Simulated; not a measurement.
# Cs2AgSbCl6: a trial structure relaxed, part 2 of 3

Where does Cs2AgSbCl6 go from the start given, structure reported for this formula (Fm-3m, No. 225)?

DFT PBE, scalar-relativistic, plane waves, PAW. The steps go on from the part before.

### Step 3. Full relaxation

Edit input.yaml of step 2 so:

```diff
@@ -19,3 +19,3 @@
 kpoints:
-  mp_grid: { grid: [4, 4, 4] }
+  mp_grid: { grid: [6, 6, 6] }
 hamiltonian:
@@ -23,4 +23,3 @@
 scf:
-  occupations: { method: gaussian, width: 0.1 }
-  lower_state_search: "off"
+  occupations: { method: gaussian, width: 0.02 }
 output:
@@ -29 +28,10 @@
   eigenvalues: true
+  write_density: true
+  write_potential: true
+  elf: true
+  volumetric_format: npy
+relax:
+  adjacent_minimum: "off"
+  f_tol: 0.01
+  max_steps: 80
+  cell: { stress_tol: 0.05 }
```

Launch:

```console
$ dft run input.yaml --threads 1 --pin off --max-ram 2560MiB --backend cpu --events-out ev --progress --plain --runs-dir out
```

What it wrote:

```text
Warning: RAYON_NUM_THREADS=1 ignored (pool sized by the plan → 1); use --threads N
Engine: dft, x86_64-unknown-linux-gnu
Pseudopotentials: kind: paw
Pseudopotential: Cs, paw, valence charge 9, recommended cutoff 420 eV (normal), Cs.paw
Pseudopotential: Ag, paw, valence charge 19, recommended cutoff 420 eV (normal), Ag.paw
Pseudopotential: Sb, paw, valence charge 15, recommended cutoff 420 eV (normal), Sb.paw
Pseudopotential: Cl, paw, valence charge 7, recommended cutoff 420 eV (normal), Cl.paw
Functional definition: PBE
  parameter kappa = 0.804
  parameter beta = 0.06672455060314922
  exchange = pbe_x(kappa = kappa, mu = beta*pi^2/3)
  correlation = pbe_c(beta = beta)
Crystal: 10 atoms, lattice volume = 303.180 Å³
Basis set: ecut = 420 eV, 5961 PW (Γ), exchange–correlation on 108×108×108 points (8 copies of the dense FFT grid, shifted against one another)
Bands: 57, of which v1, the nominal top of the filled ones, is band 47 counted from 1 (46 counted from 0)
Symmetry: 48 space group operations
Space group: Fm-3m (ITA 225), of the structure as read, at distance tolerance 6.7e-5 Å
k-points: 16 of 216
Non-local potential: Cs, projectors of the file, l = 0: 3, l = 1: 2, l = 2: 2, l = 3: 2
Non-local potential: Ag, projectors of the file, l = 0: 3, l = 1: 2, l = 2: 2, l = 3: 1
Non-local potential: Sb, projectors of the file, l = 0: 2, l = 1: 2, l = 2: 2, l = 3: 2
Non-local potential: Cl, projectors of the file, l = 0: 2, l = 1: 2, l = 2: 2
PAW form: soft (Blöchl's): semilocal exchange-correlation on the pseudo side does not see the compensation charge
PAW one-centre angular grid: Cs, 194 points (default); XC on 64 Gauss nodes
PAW one-centre angular grid: Ag, 590 points (default); XC on 64 Gauss nodes
PAW one-centre angular grid: Sb, 590 points (default); XC on 64 Gauss nodes
PAW one-centre angular grid: Cl, 110 points (default); XC on 64 Gauss nodes
Initial density: superposition of atomic densities (neutral atoms: chi_scale 0, normalization atom), corrected by the library's trained network
Initial wavefunctions: pseudopotential atomic-orbital guess
Functional: x = pbe(κ = 0.804, μ = 0.2195149727645171), c = pbe(β = 0.06672455060314922)
SCF iter   1: F=—  HF=-31906.517674 eV  |F-HF|=—  |Δ(HF+E_count)|=         —  Δρ=7.98e-4  dr2=1.99e-3  ethr=1.77e-3  ⟨swp⟩=10.7  Hψ=4430  notcnv=0
preconditioner: auto → Resta (q_TF=auto, 2.245 Å⁻¹)  ε∞=3.9  [insulator: Δε(μ)=1.296 eV  Ē_g=10.680 eV  σ=0.020 eV  W_gap=1.00  n_scr=58 (ndim 8)  ℏωp=18.1 eV  f_vac=0.043  D(μ)=0.00/eV (n_scr^D=0)  ε∞_Penn≈3.9]
SCF iter   2: F=—  HF=-31906.517787 eV  |F-HF|=—  |Δ(HF+E_count)|=   1.13e-4  Δρ=3.06e-4  dr2=3.02e-4  ethr=2.12e-6  ⟨swp⟩=3.2  Hψ=2353  notcnv=0  defer=67
SCF iter   3: F=—  HF=-31906.517863 eV  |F-HF|=—  |Δ(HF+E_count)|=   7.58e-5  Δρ=9.29e-5  dr2=2.21e-5  ethr=3.21e-7  ⟨swp⟩=2.0  Hψ=1356  notcnv=0  defer=67
SCF iter   4: F=—  HF=-31906.517806 eV  |F-HF|=—  |Δ(HF+E_count)|=   5.62e-5  Δρ=3.48e-5  dr2=2.84e-6  ethr=2.35e-8  ⟨swp⟩=2.0  Hψ=1223  notcnv=0  defer=67
iter 5 did not close the SCF: its close was put off for the readings that it lacked (scf_convergence_deferred on its scf_iter line)
SCF iter   5: F=-31906.517811 eV  HF=-31906.517811 eV  |F-HF|=1.02e-7  |Δ(HF+E_count)|=   4.96e-6  Δρ=6.10e-6  dr2=9.40e-8  ethr=3.02e-9  ⟨swp⟩=2.0  Hψ=1446  notcnv=0  defer=67
SCF iter   6: F=-31906.517811 eV  HF=-31906.517811 eV  |F-HF|=4.99e-9  |Δ(HF+E_count)|=   1.27e-7  Δρ=2.78e-6  dr2=2.75e-8  ethr=1.00e-10  ⟨swp⟩=14.9  Hψ=7167  notcnv=0
SCF 1 converged in 6 iterations: F = -31906.517811 eV  dr2 = 2.75e-8
relax step   1: F+E_penalty+E_count = -31906.51781146 eV  Δ(F+E_penalty+E_count) = +0.000e0 eV  max|allowed force component| = 2.416e-1 eV/Å  Δτ_max = 0.0000 Å  P = +1.686 GPa  Ω = 303.180 Å³  (6 SCF iters, dr2 threshold 1.00e-7 eV, accepted)
Crystal: 10 atoms, lattice volume = 315.828 Å³
Basis set: ecut = 420 eV, 6183 PW (Γ), exchange–correlation on 108×108×108 points (8 copies of the dense FFT grid, shifted against one another)
Initial density: handed on by an earlier stage of this run
Initial wavefunctions: those handed on with the density
iter 1 solved again at ethr=1.78e-5 eV; its pass at ethr=3.10e-3 eV (dr2=1.67e-2 eV) is discarded
SCF iter   1: F=—  HF=-31906.595578 eV  |F-HF|=—  |Δ(HF+E_count)|=         —  Δρ=1.77e-3  dr2=1.52e-2  ethr=1.78e-5  ⟨swp⟩=4.9  Hψ=4869  notcnv=0
preconditioner: auto → Resta (q_TF=auto, 2.229 Å⁻¹)  ε∞=3.9  [insulator: Δε(μ)=1.332 eV  Ē_g=10.494 eV  σ=0.020 eV  W_gap=1.00  n_scr=58 (ndim 8)  ℏωp=17.7 eV  f_vac=0.053  D(μ)=0.00/eV (n_scr^D=0)  ε∞_Penn≈3.9]
SCF iter   2: F=—  HF=-31906.591763 eV  |F-HF|=—  |Δ(HF+E_count)|=   3.81e-3  Δρ=9.40e-4  dr2=3.03e-3  ethr=1.62e-5  ⟨swp⟩=2.9  Hψ=1354  notcnv=0
SCF iter   3: F=—  HF=-31906.591066 eV  |F-HF|=—  |Δ(HF+E_count)|=   6.97e-4  Δρ=3.73e-4  dr2=7.13e-4  ethr=3.22e-6  ⟨swp⟩=2.2  Hψ=1484  notcnv=0
SCF iter   4: F=—  HF=-31906.590868 eV  |F-HF|=—  |Δ(HF+E_count)|=   1.98e-4  Δρ=1.16e-4  dr2=6.56e-5  ethr=7.58e-7  ⟨swp⟩=2.0  Hψ=1376  notcnv=0
SCF iter   5: F=—  HF=-31906.590882 eV  |F-HF|=—  |Δ(HF+E_count)|=   1.39e-5  Δρ=3.94e-5  dr2=6.43e-6  ethr=6.98e-8  ⟨swp⟩=2.0  Hψ=1392  notcnv=0
SCF iter   6: F=-31906.590886 eV  HF=-31906.590886 eV  |F-HF|=6.59e-8  |Δ(HF+E_count)|=   3.86e-6  Δρ=9.21e-6  dr2=2.86e-7  ethr=1.06e-9  ⟨swp⟩=15.4  Hψ=8109  notcnv=0
SCF 2 converged in 6 iterations: F = -31906.590886 eV  dr2 = 2.86e-7
relax step   2: F+E_penalty+E_count = -31906.59088614 eV  Δ(F+E_penalty+E_count) = -7.307e-2 eV  max|allowed force component| = 1.448e-1 eV/Å  Δτ_max = 0.0275 Å  P = +0.088 GPa  Ω = 315.828 Å³  energy of the carried Pulay correction = -8.574e-4 eV  (6 SCF iters, dr2 threshold 1.00e-6 eV, accepted)
Crystal: 10 atoms, lattice volume = 318.177 Å³
iter 1 solved again at ethr=1.56e-6 eV; its pass at ethr=3.10e-3 eV (dr2=1.46e-3 eV) is discarded
SCF iter   1: F=—  HF=-31906.601100 eV  |F-HF|=—  |Δ(HF+E_count)|=         —  Δρ=7.54e-4  dr2=1.73e-3  ethr=1.56e-6  ⟨swp⟩=3.8  Hψ=4157  notcnv=0
preconditioner: auto → Resta (q_TF=auto, 2.227 Å⁻¹)  ε∞=3.8  [insulator: Δε(μ)=1.386 eV  Ē_g=10.489 eV  σ=0.020 eV  W_gap=1.00  n_scr=58 (ndim 8)  ℏωp=17.7 eV  f_vac=0.053  D(μ)=0.00/eV (n_scr^D=0)  ε∞_Penn≈3.8]
SCF iter   2: F=—  HF=-31906.600768 eV  |F-HF|=—  |Δ(HF+E_count)|=   3.32e-4  Δρ=3.64e-4  dr2=2.29e-4  ethr=1.56e-6  ⟨swp⟩=2.0  Hψ=1210  notcnv=0
SCF iter   3: F=—  HF=-31906.600632 eV  |F-HF|=—  |Δ(HF+E_count)|=   1.36e-4  Δρ=1.45e-4  dr2=6.74e-5  ethr=2.43e-7  ⟨swp⟩=2.0  Hψ=1571  notcnv=0
SCF iter   4: F=—  HF=-31906.600612 eV  |F-HF|=—  |Δ(HF+E_count)|=   2.03e-5  Δρ=3.05e-5  dr2=7.07e-6  ethr=7.17e-8  ⟨swp⟩=2.0  Hψ=1269  notcnv=0
SCF iter   5: F=-31906.600610 eV  HF=-31906.600610 eV  |F-HF|=1.32e-7  |Δ(HF+E_count)|=   2.12e-6  Δρ=1.44e-5  dr2=8.27e-7  ethr=1.06e-9  ⟨swp⟩=12.1  Hψ=7993  notcnv=0
SCF 3 converged in 5 iterations: F = -31906.600610 eV  dr2 = 8.27e-7
relax step   3: F+E_penalty+E_count = -31906.60060974 eV  Δ(F+E_penalty+E_count) = -9.724e-3 eV  max|allowed force component| = 2.751e-2 eV/Å  Δτ_max = 0.0171 Å  P = +0.042 GPa  Ω = 318.177 Å³  energy of the carried Pulay correction = -1.013e-3 eV  (5 SCF iters, dr2 threshold 1.00e-6 eV, accepted)
Crystal: 10 atoms, lattice volume = 319.115 Å³
Basis set: ecut = 420 eV, 6231 PW (Γ), exchange–correlation on 108×108×108 points (8 copies of the dense FFT grid, shifted against one another)
iter 1 solved again at ethr=1.26e-7 eV; its pass at ethr=3.10e-3 eV (dr2=1.19e-4 eV) is discarded
SCF iter   1: F=—  HF=-31906.601202 eV  |F-HF|=—  |Δ(HF+E_count)|=         —  Δρ=1.90e-4  dr2=1.21e-4  ethr=1.26e-7  ⟨swp⟩=3.1  Hψ=3927  notcnv=0
preconditioner: auto → Resta (q_TF=auto, 2.225 Å⁻¹)  ε∞=3.8  [insulator: Δε(μ)=1.389 eV  Ē_g=10.478 eV  σ=0.020 eV  W_gap=1.00  n_scr=58 (ndim 8)  ℏωp=17.6 eV  f_vac=0.053  D(μ)=0.00/eV (n_scr^D=0)  ε∞_Penn≈3.8]
SCF iter   2: F=—  HF=-31906.601178 eV  |F-HF|=—  |Δ(HF+E_count)|=   2.40e-5  Δρ=9.25e-5  dr2=2.33e-5  ethr=1.26e-7  ⟨swp⟩=2.0  Hψ=1186  notcnv=0
SCF iter   3: F=—  HF=-31906.601075 eV  |F-HF|=—  |Δ(HF+E_count)|=   1.03e-4  Δρ=3.77e-5  dr2=7.28e-6  ethr=2.48e-8  ⟨swp⟩=2.8  Hψ=1590  notcnv=0
SCF iter   4: F=—  HF=-31906.601073 eV  |F-HF|=—  |Δ(HF+E_count)|=   2.31e-6  Δρ=1.27e-5  dr2=7.76e-7  ethr=7.75e-9  ⟨swp⟩=2.1  Hψ=1376  notcnv=0
SCF iter   5: F=—  HF=-31906.601073 eV  |F-HF|=—  |Δ(HF+E_count)|=   1.47e-7  Δρ=5.26e-6  dr2=6.86e-8  ethr=8.26e-10  ⟨swp⟩=2.0  Hψ=1646  notcnv=0
SCF iter   6: F=-31906.601073 eV  HF=-31906.601073 eV  |F-HF|=1.69e-9  |Δ(HF+E_count)|=   2.56e-8  Δρ=7.10e-7  dr2=1.60e-9  ethr=5.03e-11  ⟨swp⟩=11.5  Hψ=6430  notcnv=0
SCF 4 converged in 6 iterations: F = -31906.601073 eV  dr2 = 1.60e-9
relax step   4: F+E_penalty+E_count = -31906.60107256 eV  Δ(F+E_penalty+E_count) = -4.628e-4 eV  max|allowed force component| = 8.096e-5 eV/Å  Δτ_max = 0.0045 Å  P = +0.007 GPa  Ω = 319.115 Å³  energy of the carried Pulay correction = -1.075e-3 eV  (6 SCF iters, dr2 threshold 4.73e-8 eV, accepted)
Initial wavefunctions: pseudopotential atomic-orbital guess (no wavefunctions were taken with the density)
iter 1 solved again at ethr=1.55e-7 eV; its pass at ethr=3.10e-3 eV (dr2=1.46e-4 eV) is discarded
SCF iter   1: F=—  HF=-31906.602103 eV  |F-HF|=—  |Δ(HF+E_count)|=         —  Δρ=4.93e-5  dr2=1.06e-6  ethr=1.55e-7  ⟨swp⟩=4.3  Hψ=7538  notcnv=0
preconditioner: auto → Resta (q_TF=auto, 2.225 Å⁻¹)  ε∞=3.8  [insulator: Δε(μ)=1.387 eV  Ē_g=10.476 eV  σ=0.020 eV  W_gap=1.00  n_scr=58 (ndim 8)  ℏωp=17.6 eV  f_vac=0.054  D(μ)=0.00/eV (n_scr^D=0)  ε∞_Penn≈3.8]
SCF iter   2: F=—  HF=-31906.602057 eV  |F-HF|=—  |Δ(HF+E_count)|=   4.62e-5  Δρ=2.39e-5  dr2=3.01e-7  ethr=1.13e-9  ⟨swp⟩=2.0  Hψ=1662  notcnv=0
SCF iter   3: F=—  HF=-31906.602072 eV  |F-HF|=—  |Δ(HF+E_count)|=   1.47e-5  Δρ=8.40e-6  dr2=2.72e-8  ethr=3.20e-10  ⟨swp⟩=2.0  Hψ=1230  notcnv=0
SCF iter   4: F=—  HF=-31906.602074 eV  |F-HF|=—  |Δ(HF+E_count)|=   1.81e-6  Δρ=5.36e-7  dr2=2.90e-10  ethr=2.90e-11  ⟨swp⟩=2.0  Hψ=1664  notcnv=0
SCF iter   5: F=-31906.602074 eV  HF=-31906.602074 eV  |F-HF|=2.18e-11  |Δ(HF+E_count)|=   1.59e-9  Δρ=1.44e-7  dr2=3.93e-11  ethr=1.00e-12  ⟨swp⟩=9.3  Hψ=4844  notcnv=0
SCF 5 converged in 5 iterations: F = -31906.602074 eV  dr2 = 3.93e-11
relax step   5: F+E_penalty+E_count = -31906.60207376 eV  Δ(F+E_penalty+E_count) = -1.001e-3 eV  max|allowed force component| = 1.476e-4 eV/Å  Δτ_max = 0.0000 Å  P = +0.006 GPa  Ω = 319.115 Å³  stress off target by 5.52e-3 GPa  SCF on the basis re-selected at this cell (its energy is not comparable with the rows above)  (5 SCF iters)
basis re-selected at this cell: Δ(F+E_penalty+E_count) = -1.001e-3 eV, ΔP = -0.002 GPa vs the last step (what re-selecting the basis moved, of the pressure what is left beyond the Pulay correction that the steps carried, after the strain that the cell walked since its last selection, with what the two solves' SCF thresholds leave and, on support functions, any second-order correction that the steps lacked; it is no measure of the basis error at this ecutwfc). This SCF's stress stands 5.52e-3 GPa from its target on what of the cell is left free (relax.cell.stress_tol is 5.00e-2 GPa) and its largest allowed force component is 1.48e-4 eV/Å (relax.f_tol is 1.00e-2 eV/Å): within both
SCF converged after 5 iterations
Free energy (F): -31906.602074 eV
Harris-Foulkes:  -31906.602074 eV  (|F-HF|=2.18e-11)
Internal energy: -31906.602074 eV  (E = F + TS)
E sigma→0 (E₀):  -31906.602074 eV
Fermi energy:    4.901060 eV
--- Per-component energies (eV) ---
  E_band       = -895.026520
  E_kinetic    = 1982.623224
  E_local      = -8473.308317  (includes V_loc(G=0)·N_el)
  E_nonlocal   = 675.066444
  E_hartree    = 3580.780907
  E_xc         = -1313.249746
  E_vxc        = -1313.697238  (∫ρ·V_xc dr)
  E_paw        = -22566.162447  (= ΣΔE_a)
  E_vpaw       = -927.273482  (= ΣTr[D̂ρ^β])
  E_aug_tail   = 0.000862  (compensation charges beyond the density's cutoff)
  E_ewald      = -5792.353001
  E_smearing   = -0.000000  (= −TS)
  E_closure    = -0.000000  (closes the sum)
  Σ components = -31906.602074   (vs F -31906.602074, Δ=0.00e0)
--- Forces (eV/Å), atoms counted from 1 ---
  atom   1  Cs    -0.00000000     0.00000000     0.00000000
  atom   2  Cs    -0.00000000    -0.00000000    -0.00000000
  atom   3  Ag     0.00000000    -0.00000000    -0.00000000
  atom   4  Sb     0.00000000    -0.00000000     0.00000000
  atom   5  Cl    -0.00014761    -0.00000000     0.00000000
  atom   6  Cl     0.00000000    -0.00014761     0.00000000
  atom   7  Cl     0.00014761    -0.00000000    -0.00000000
  atom   8  Cl    -0.00000000     0.00014761    -0.00000000
  atom   9  Cl     0.00000000     0.00000000    -0.00014761
  atom  10  Cl    -0.00000000    -0.00000000     0.00014761
  max |Σ_I F_I| component: 1.63e-17 eV/Å
--- Stress (GPa, compression-positive) ---
        0.005519      -0.000000      -0.000000
       -0.000000       0.005519       0.000000
       -0.000000      -0.000000       0.005519
  P = ⅓ Tr σ = 0.0055 GPa (0.055 kbar)
--- Band table (eV; the first three rows and the last of 16) ---
  k-point 0: bands = ["-85.9050", "-49.4345", "-49.4345", "-49.4345", "-25.4200", "-25.4200", "-25.4162", "-25.4162", "-25.4162", "-16.4801", "-16.4699", "-10.8488", "-10.3127", "-10.3127", "-10.3127", "-10.1249", "-10.1249", "-4.9355", "-3.4058", "-3.4058", "-3.4058", "-3.3198", "-3.3198", "-3.3198", "-0.4120", "-0.4120", "-0.4120", "0.2969", "0.2969", "0.8481", "0.8481", "0.8481", "1.6927", "1.8879", "1.8879", "1.8879", "2.0419", "2.0419", "2.0419", "2.0554", "2.0554", "2.0554", "2.3876", "2.3876", "2.3876", "3.1462", "3.1462", "6.5408", "6.5408", "6.5408", "8.0999", "8.9778", "8.9778", "9.3798", "9.9262", "9.9262", "9.9262"]
  k-point 1: bands = ["-85.9050", "-49.4345", "-49.4345", "-49.4345", "-25.4200", "-25.4200", "-25.4162", "-25.4162", "-25.4162", "-16.4793", "-16.4704", "-10.8303", "-10.3420", "-10.3062", "-10.3062", "-10.1327", "-10.1327", "-4.8986", "-3.3934", "-3.3934", "-3.3767", "-3.3182", "-3.3182", "-3.3028", "-0.5717", "-0.4643", "-0.4643", "0.4379", "0.4379", "0.8341", "0.8732", "0.8732", "1.5684", "1.7459", "1.7459", "1.9178", "2.0148", "2.0262", "2.0262", "2.1484", "2.1484", "2.3091", "2.3091", "2.3164", "2.3518", "2.9758", "2.9758", "6.3060", "6.8066", "6.8066", "8.3614", "9.1404", "9.1404", "9.4891", "9.9716", "10.0205", "10.0205"]
  k-point 2: bands = ["-85.9050", "-49.4345", "-49.4345", "-49.4345", "-25.4200", "-25.4200", "-25.4162", "-25.4162", "-25.4162", "-16.4771", "-16.4720", "-10.7853", "-10.4084", "-10.2909", "-10.2909", "-10.1506", "-10.1506", "-4.8222", "-3.3639", "-3.3639", "-3.3195", "-3.3195", "-3.3135", "-3.2715", "-0.8448", "-0.5412", "-0.5412", "0.7543", "0.7543", "0.8324", "0.9409", "0.9409", "1.2695", "1.5333", "1.5333", "1.9463", "1.9463", "1.9999", "2.0751", "2.1308", "2.1308", "2.2140", "2.2140", "2.2578", "2.7196", "2.7196", "2.7454", "5.8429", "7.3371", "7.3371", "8.9564", "9.5281", "9.5281", "9.7360", "9.9787", "10.1536", "10.1536"]
  k-point 15: bands = ["-85.9050", "-49.4345", "-49.4345", "-49.4345", "-25.4200", "-25.4200", "-25.4163", "-25.4162", "-25.4162", "-16.4751", "-16.4734", "-10.7432", "-10.3771", "-10.3199", "-10.3173", "-10.2116", "-10.1372", "-4.7772", "-3.3231", "-3.3228", "-3.2961", "-3.2952", "-3.2754", "-3.2615", "-0.6733", "-0.3383", "-0.2755", "0.1827", "0.5292", "0.7023", "0.9425", "1.0829", "1.3422", "1.3806", "1.5716", "1.5962", "1.6354", "1.6692", "1.7334", "1.9507", "1.9877", "2.1284", "2.3006", "2.3624", "2.4127", "2.8532", "4.1186", "6.7468", "7.0322", "7.1778", "8.9194", "9.8264", "10.1766", "10.3867", "10.4025", "10.6550", "10.6904"]
--- Relaxed structure (4 steps of the walk, 4 accepted, 1 SCFs on fresh bases) ---
  F+E_penalty+E_count = -31906.60207376 eV   max|allowed force component| = 1.476e-4 eV/Å   (the final SCF, on the basis selected at the relaxed cell)
  cell:  # Å, volume = 319.1150 Å³
    - [2.4839938660366006e-34, 5.4238260359807065, 5.4238260359807065]
    - [5.4238260359807065, 3.5030682726157187e-34, 5.4238260359807065]
    - [5.4238260359807065, 5.4238260359807065, -2.6750703172701844e-34]
  atoms:
    - { symbol: Cs, position: [0.25, 0.25, 0.25] }
    - { symbol: Cs, position: [0.7500000000000001, 0.7500000000000001, 0.7500000000000001] }
    - { symbol: Ag, position: [0.5, 0.5, 0.5] }
    - { symbol: Sb, position: [-1.6267099362122095e-20, 1.6267099362122173e-20, 4.880129808636882e-20] }
    - { symbol: Cl, position: [0.7531815523574092, 0.24681844764259075, 0.24681844764259075] }
    - { symbol: Cl, position: [0.24681844764259075, 0.7531815523574092, 0.24681844764259075] }
    - { symbol: Cl, position: [0.24681844764259064, 0.7531815523574094, 0.7531815523574092] }
    - { symbol: Cl, position: [0.7531815523574094, 0.24681844764259064, 0.7531815523574092] }
    - { symbol: Cl, position: [0.24681844764259075, 0.24681844764259075, 0.7531815523574092] }
    - { symbol: Cl, position: [0.7531815523574095, 0.7531815523574095, 0.24681844764259053] }
```

Run time: 97 s. Hardware: 1 thread of Oxide Virtual Turin-like (Zen 5), shared host; peak memory 0.74 GiB.

The steps of the relaxation:

| step | E - E(step 1) (eV/cell) | largest force component (eV/Å) | pressure (GPa) | volume (Å³) |
| --- | --- | --- | --- | --- |
| 1 | 0.0000 | 0.2416 | 1.69 | 303.18 |
| 2 | -0.0731 | 0.1448 | 0.09 | 315.83 |
| 3 | -0.0828 | 0.0275 | 0.04 | 318.18 |
| 4 | -0.0833 | 0.0001 | 0.01 | 319.12 |
| 5 | -0.0843 | 0.0001 | 0.01 | 319.12 |

Step 1 is the start. Step 5 repeats the geometry before it on a plane-wave basis chosen anew for that cell, so its energy need not be comparable with the rows above.

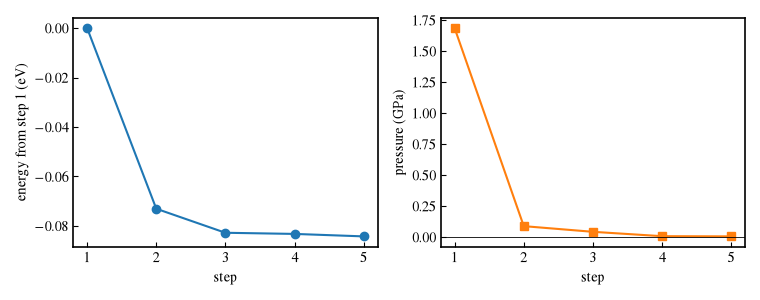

Energy and pressure along the relaxation.

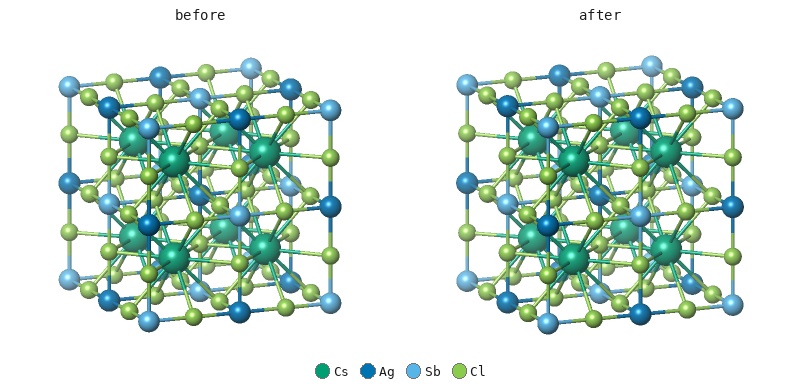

Before and after, at one scale.

Lengths and angles in the start's conventional setting:

|  | before | after | change |
| --- | --- | --- | --- |
| a (Å) | 10.664 | 10.848 | +1.7 % |
| b (Å) | 10.664 | 10.848 | +1.7 % |
| c (Å) | 10.664 | 10.848 | +1.7 % |
| volume (Å³/atom) | 30.32 | 31.91 | +5.3 % |
| shortest distance (Å) | 2.626 | 2.677 | +1.9 % |
| space group (0.01 Å) | Fm-3m | Fm-3m | same |

Forces and stress were held to the start's 48 operations: a distortion of lower symmetry was not tested.

Axes a, b and c in the maps are those of this run's conventional cell (a, b, c = 10.848, 10.848, 10.848 Å).

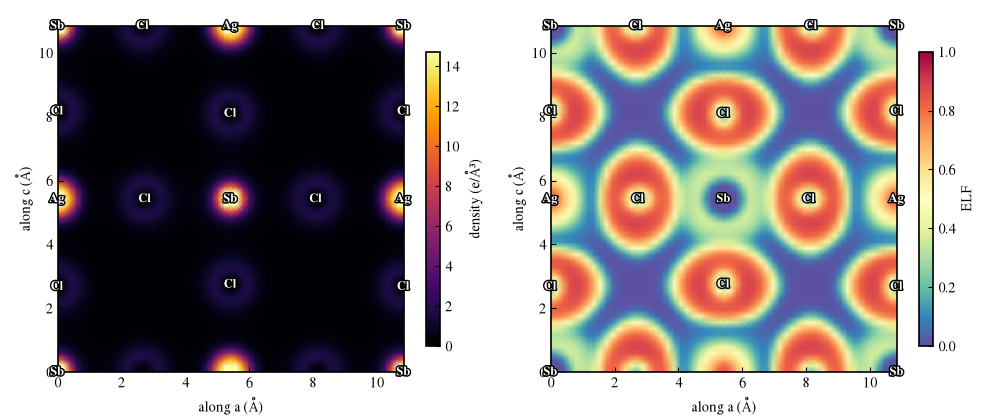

Density (left) and ELF (right) in a lattice plane of the grid's cell (edges 10.85 and 10.85 Å, at 0.000 of the third edge), which holds Ag and Sb and Cl. Only atoms in the plane are labelled; the density scale stops at 14.72 e/Å³. Both are smooth fields of the valence electrons: close to the nuclei they are not physical.

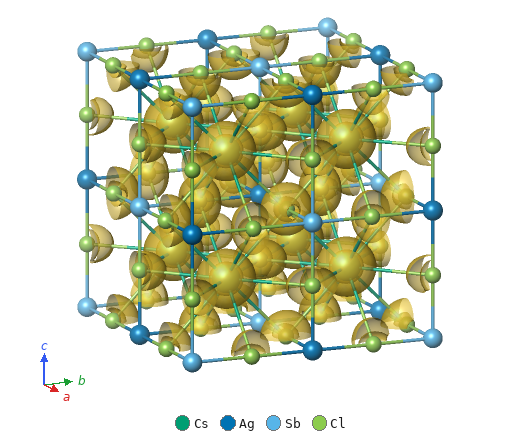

Surface of ELF = 0.83, drawn in one cell.

Maxima of ELF outside the ion cores: 0.89 beside Cl, off the lines to its neighbours, 0.8 Å from Cl; 0.89 in the shell around Cl, 0.8 Å from Cl.

[end of part 2 of 3]
